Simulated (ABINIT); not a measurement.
Input file:

```
pp_dirpath "./"
pseudos "Pb.GGA_PBE-JTH.xml, Te.GGA_PBE-JTH.xml"

acell 8.6347709725 8.6347709725 8.6347709725
rprim
     0.0000000000     0.7071067812     0.7071067812
     0.7071067812     0.0000000000     0.7071067812
     0.7071067812     0.7071067812     0.0000000000
ntypat 2
znucl 82 52
natom 2
typat 1 2
xred
     0.0000000000     0.0000000000     0.0000000000
     0.5000000000     0.5000000000     0.5000000000

ecut 20.0
pawecutdg 40.0

kptopt 1
ngkpt 9 9 9
nshiftk 1
shiftk 0.0 0.0 0.0

ixc -497498
usekden 1
pawxcdev 0

nband 14
occopt 3
tsmear 0.05 eV

nstep 100
tolvrs 1.0e-7

iomode 3
prtwf 0
prteig 0
prtebands 0
prtden 1
prtvha 1
prtvclmb 1
prtpot 1
```

Launched as:

```sh
abinit run.abi > log 2>&1
```

Below, planes, directions and counts refer to the conventional cell (a = 6.46 Å, b = 6.46 Å, c = 6.46 Å, α = 90.00°, β = 90.00°, γ = 90.00°).

Space group Fm-3m.

All numbers below come from ABINIT 10.8.3, ABINIT Kohn-Sham DFT of a periodic cell, r2SCAN, JTH PAW PBE v2.0.

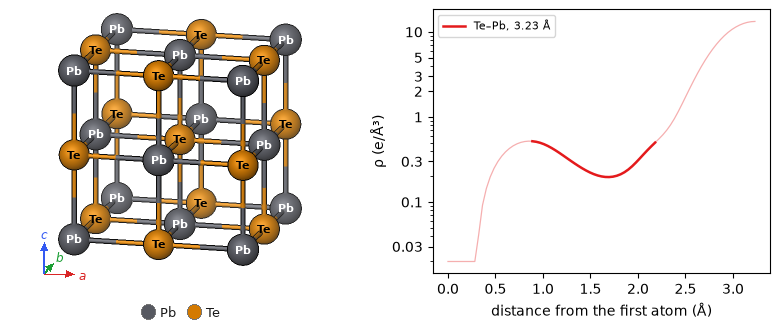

TePb. Valence charge density (pseudo) along straight lines between neighbouring atoms. Thin, pale parts lie inside the atomic spheres. The structure is drawn too.

In a PAW calculation such maps are meaningful between the atoms, not at the nuclei.

### What can be read from the curves?

Te–Pb (3.23 Å): the density is about 0.2 e/Å³ at the midpoint.

Run time: the r2SCAN single point behind this (2 atoms in its input) took 94 s on one thread of Arm Neoverse V2. The host was shared with other jobs, which can slow a run.
